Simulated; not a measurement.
**Si2H3O: single-point calculation**

- system: Si2H3O, multiplicity 2
- method: UKS B3LYP-D4/def2-TZVPP

The geometry comes from this level: PBE0-D4/def2-TZVP.

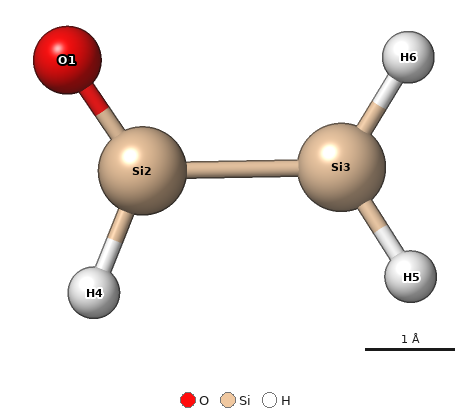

The input geometry (ball-and-stick view, seen on its broad side; atoms are numbered from 1 in the order of the input). Bond lengths as drawn: H–Si 1.48 to 1.49 Å, O–Si 1.52 Å and Si–Si 2.27 Å.

### Input file
```yaml
crystal:
  periodic: [false, false, false]
  atoms:
    - {symbol: O, position_ang: [-0.534616, -1.983428, 1.187707]}
    - {symbol: Si, position_ang: [-0.364127, -1.094955, -0.038125]}
    - {symbol: Si, position_ang: [0.205257, 1.103482, 0.082146]}
    - {symbol: H, position_ang: [-0.637294, -1.537107, -1.435253]}
    - {symbol: H, position_ang: [0.623219, 1.827010, -1.142221]}
    - {symbol: H, position_ang: [0.707561, 1.684998, 1.345747]}
basis:
  gaussian: {orbitals: def2-TZVPP}
magnetization: {spin_polarized: true, initial_magnetization: 1}
hamiltonian: {xc: {name: B3LYP}, dispersion: d4}
```

Machine: 2 threads of Arm Neoverse V2, 95 GiB of memory available, shared host.

Command:
```bash
dft run in.yaml --threads 2 --pin off --events-out ev --progress --plain --max-ram 4352MiB
```

### What the program printed
```
Functional definition: B3LYP
  name "B3LYP"
  cite "Stephens, Devlin, Chabalowski & Frisch, J. Phys. Chem. 98, 11623 (1994) doi:10.1021/j100096a001"
  cite "Becke, Phys. Rev. A 38, 3098 (1988) doi:10.1103/PhysRevA.38.3098"
  cite "Lee, Yang & Parr, Phys. Rev. B 37, 785 (1988) doi:10.1103/PhysRevB.37.785"
  cite "Vosko, Wilk & Nusair, Can. J. Phys. 58, 1200 (1980) doi:10.1139/p80-159"
  parameter a0 = 0.2
  parameter ax = 0.72
  parameter ac = 0.81
  exchange = (1 - a0 - ax)*slater_x + ax*b88_x + a0*exact_x
  correlation = (1 - ac)*vwn_rpa_c + ac*lyp_c
910 factors; their error is unknown
mean field evaluation 1: about -17843.3414 eV, gradient 4.9e1 eV
mean field evaluation 2: about -17662.9302 eV, gradient 1.5e2 eV
mean field evaluation 4: about -17851.7646 eV, gradient 8.5e0 eV
mean field evaluation 8: about -17852.2283 eV, gradient 7.6e-2 eV
mean field evaluation 16: about -17852.2519 eV, gradient 2.6e-4 eV
mean field -17852.25189906 eV, -656.0581565994 hartree, gradient 5.3e-5 eV, S^2 0.756601; 0 other end points of the search recorded, 0 dependent functions left out
reference -17852.25215293 eV, -656.0581659292 hartree; 20, 19 occupied and 137, 138 virtual orbitals, 910 factors
Total energy: -17852.46666759 eV, -656.0660491975 hartree
```

### Summary

```csv
quantity,value
outcome,converged
total energy,−17852.4667 eV
mean-field energy,−17852.2522 eV
dispersion energy,−0.2145 eV
⟨S²⟩,0.757
SCF solution under orbital rotations,stable
wall time,3.1 s (CPU time 6 s)
peak memory,0.37 GiB
```
